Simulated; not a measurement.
**SiGeH₄S₂: a short trajectory**

Aim: follow SiGeH₄S₂ for 30 steps at constant energy (1000 K) and see how far bonds stretch and how energy moves between motion and potential.

Program: an electronic-structure code, Gaussian basis. Level of theory: r2SCAN/6-31G* with D3(BJ) with three-body dispersion. These are calculated values, not measurements.

## Step 1: The relaxed structure

The geometry comes from an earlier relaxation with PBE0-D4/def2-TZVP; it is a stationary point, not always the lowest conformer.

SMILES `[SiH3][GeH]1[S][S]1`, 8 atoms, charge 0, spin multiplicity 1.

Atoms are counted from 1 here; the program's logs count them from 0.

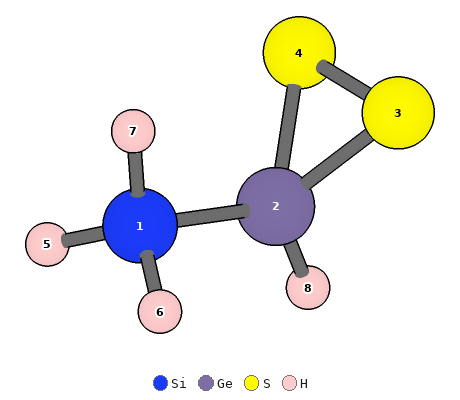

The structure; silicon blue, germanium purple, sulfur yellow, hydrogen pink; atoms are numbered from 1 in the order of the file.

## Step 2: The run

File in.yaml:

```yaml
crystal:
  periodic: [false, false, false]
  atoms:
    - {symbol: Si, position_ang: [-0.686397, 1.064041, -0.499337]}
    - {symbol: Ge, position_ang: [0.104359, -0.978164, 0.404391]}
    - {symbol: S, position_ang: [1.940902, -0.798548, 1.606630]}
    - {symbol: S, position_ang: [2.066899, -1.621959, -0.360056]}
    - {symbol: H, position_ang: [-1.448287, 0.788813, -1.743913]}
    - {symbol: H, position_ang: [-1.575854, 1.726395, 0.488235]}
    - {symbol: H, position_ang: [0.511209, 1.889029, -0.777422]}
    - {symbol: H, position_ang: [-0.820631, -2.126707, 0.825772]}
basis:
  gaussian: {orbitals: "6-31G*"}
hamiltonian: {xc: {name: r2SCAN}, dispersion: d3bjatm}
md: {timestep: 1 fs, n_steps: 30, ensemble: nve, temperature: 1000, initial_velocities: maxwell_boltzmann, seed: 935}
```

Run with:

```console
$ dft run in.yaml --threads 4 --pin off --events-out ev --progress --plain --max-ram 10444MiB
```

What it wrote, cut to the lines that bear on the results:

```text
Functional definition: r2SCAN
  name "r2SCAN"
  cite "Furness, Kaplan, Ning, Perdew & Sun, J. Phys. Chem. Lett. 11, 8208 (2020) doi:10.1021/acs.jpclett.0c02405"
  cite "Furness, Kaplan, Ning, Perdew & Sun, J. Phys. Chem. Lett. 11, 9248 (2020) doi:10.1021/acs.jpclett.0c03077"
  parent r2scan
[...]
1165 factors; their error is unknown
[...]
mean field -86120.64821250 eV, -3164.8754471373 hartree, gradient 5.0e-5 eV, S^2 0.000000; 0 other end points of the search recorded, 0 dependent functions left out
[...]
reference -86120.64822433 eV, -3164.8754475723 hartree; 41, 41 occupied and 59, 59 virtual orbitals, 1165 factors
md step     0: t =     0.00 fs  T =  1000.0 K  F+E_penalty+E_count = -86120.71939213 eV  E_kin = 0.775560 eV  conserved = -86119.94383213 eV  (27 SCF iters)
[...]
md step     7: t =     7.00 fs  T =   592.7 K  F+E_penalty+E_count = -86120.39960914 eV  E_kin = 0.459660 eV  conserved = -86119.93994956 eV  (30 SCF iters, 3 dispersion substeps)
[...]
md step    14: t =    14.00 fs  T =   607.1 K  F+E_penalty+E_count = -86120.40758899 eV  E_kin = 0.470836 eV  conserved = -86119.93675327 eV  (31 SCF iters, 3 dispersion substeps)
[...]
md step    21: t =    21.00 fs  T =   665.1 K  F+E_penalty+E_count = -86120.45481437 eV  E_kin = 0.515798 eV  conserved = -86119.93901637 eV  (31 SCF iters, 3 dispersion substeps)
[...]
md step    28: t =    28.00 fs  T =   215.5 K  F+E_penalty+E_count = -86120.09975217 eV  E_kin = 0.167128 eV  conserved = -86119.93262443 eV  (32 SCF iters, 3 dispersion substeps)
[...]
md step    29: t =    29.00 fs  T =   330.7 K  F+E_penalty+E_count = -86120.19140667 eV  E_kin = 0.256457 eV  conserved = -86119.93494990 eV  (31 SCF iters, 3 dispersion substeps)
[...]
md step    30: t =    30.00 fs  T =   444.8 K  F+E_penalty+E_count = -86120.28134697 eV  E_kin = 0.344962 eV  conserved = -86119.93638542 eV  (29 SCF iters, 3 dispersion substeps)
Total energy: -86120.28135860 eV, -3164.8619655054 hartree
Atom 0 at    -0.613184     0.995489    -0.513636 Å, force    -1.161421     0.617979    -0.703954 eV/Å
Atom 1 at     0.101293    -0.967148     0.435174 Å, force    -0.639977    -2.060699     0.542251 eV/Å
Atom 2 at     1.913338    -0.794150     1.669881 Å, force     0.305719    -0.262450    -0.781145 eV/Å
Atom 3 at     2.040190    -1.584381    -0.470006 Å, force    -0.014551     0.324456     0.945438 eV/Å
Atom 4 at    -1.433844     0.854122    -1.728620 Å, force     0.298205    -0.624662    -0.707870 eV/Å
Atom 5 at    -1.739707     1.670371     0.139299 Å, force     0.101338     0.394305     1.024343 eV/Å
Atom 6 at     0.553001     1.811308    -0.817801 Å, force     0.445177     0.349085     0.099391 eV/Å
Atom 7 at    -0.805792    -2.277054     0.865447 Å, force     0.665510     1.261987    -0.418455 eV/Å
Dipole moment:    -0.539401     0.190870    -0.060103 e Å
```

Wall time 47 s (4 threads of Intel Xeon Platinum 8559C, shared host).

## Step 3: The trajectory

Every 2 steps, with energies from the start:

| time (fs) | T (K) | potential (meV) | conserved (meV) | Ge2–H8 (Å) |
| --- | --- | --- | --- | --- |
| 0.0 | 1000 | 0.0 | 0.00 | 1.534 |
| 2.0 | 693 | 247.0 | 9.33 | 1.427 |
| 4.0 | 474 | 422.6 | 14.53 | 1.409 |
| 6.0 | 628 | 291.0 | 2.53 | 1.496 |
| 8.0 | 461 | 425.7 | 7.98 | 1.618 |
| 10.0 | 194 | 639.3 | 14.14 | 1.702 |
| 12.0 | 262 | 585.3 | 13.25 | 1.718 |
| 14.0 | 607 | 311.8 | 7.08 | 1.660 |
| 16.0 | 794 | 163.0 | 3.57 | 1.548 |
| 18.0 | 645 | 285.4 | 9.90 | 1.434 |
| 20.0 | 602 | 318.7 | 10.34 | 1.403 |
| 22.0 | 671 | 257.9 | 2.67 | 1.481 |
| 24.0 | 405 | 471.1 | 9.44 | 1.601 |
| 26.0 | 147 | 675.7 | 13.88 | 1.688 |
| 28.0 | 215 | 619.6 | 11.21 | 1.707 |
| 30.0 | 445 | 438.0 | 7.45 | 1.650 |

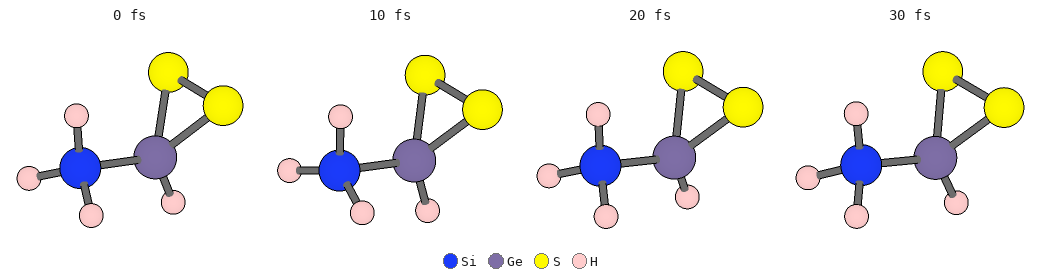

Four frames; sticks are those of the first frame.

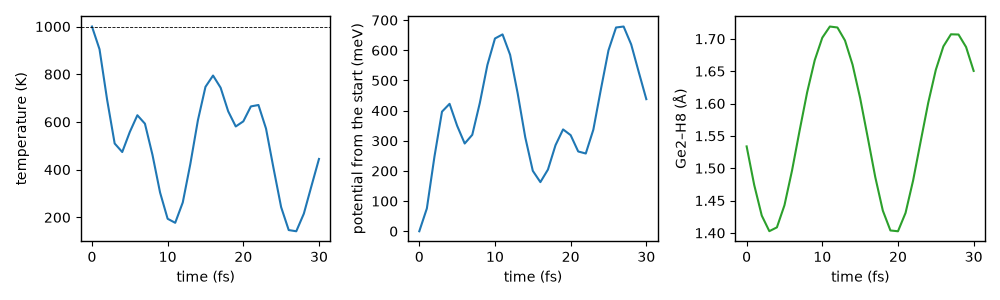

Temperature (the set value dashed), potential energy and the bond that swings most.

Positions (Å) and forces (eV/Å) at 30.0 fs:

```xyz
8

Si   -0.613    0.995   -0.514   -1.161    0.618   -0.704
Ge    0.101   -0.967    0.435   -0.640   -2.061    0.542
S     1.913   -0.794    1.670    0.306   -0.262   -0.781
S     2.040   -1.584   -0.470   -0.015    0.324    0.945
H    -1.434    0.854   -1.729    0.298   -0.625   -0.708
H    -1.740    1.670    0.139    0.101    0.394    1.024
H     0.553    1.811   -0.818    0.445    0.349    0.099
H    -0.806   -2.277    0.865    0.666    1.262   -0.418
```

## Step 4: Results

| quantity | value |
| --- | --- |
| length | 30 steps of 1.0 fs |
| temperature, first and last frame | 1000, 445 K |
| temperature, second half | mean 497 K, from 142 to 794 K |
| swing of the potential | 679 meV |
| largest change of the conserved energy | 16.33 meV |
| range of Ge2–H8 | 1.403 to 1.719 Å |

**Reading.** From 1000 K at the start the temperature swings between 142 and 1000 K: with 8 atoms there is no steady value. The conserved energy moves by 16.33 meV, 2.4 % of the potential's swing, so the step is short enough for this stretch. Ge2–H8 swings most, by 0.32 Å; no bond breaks. A run of 30 fs gives no averages.
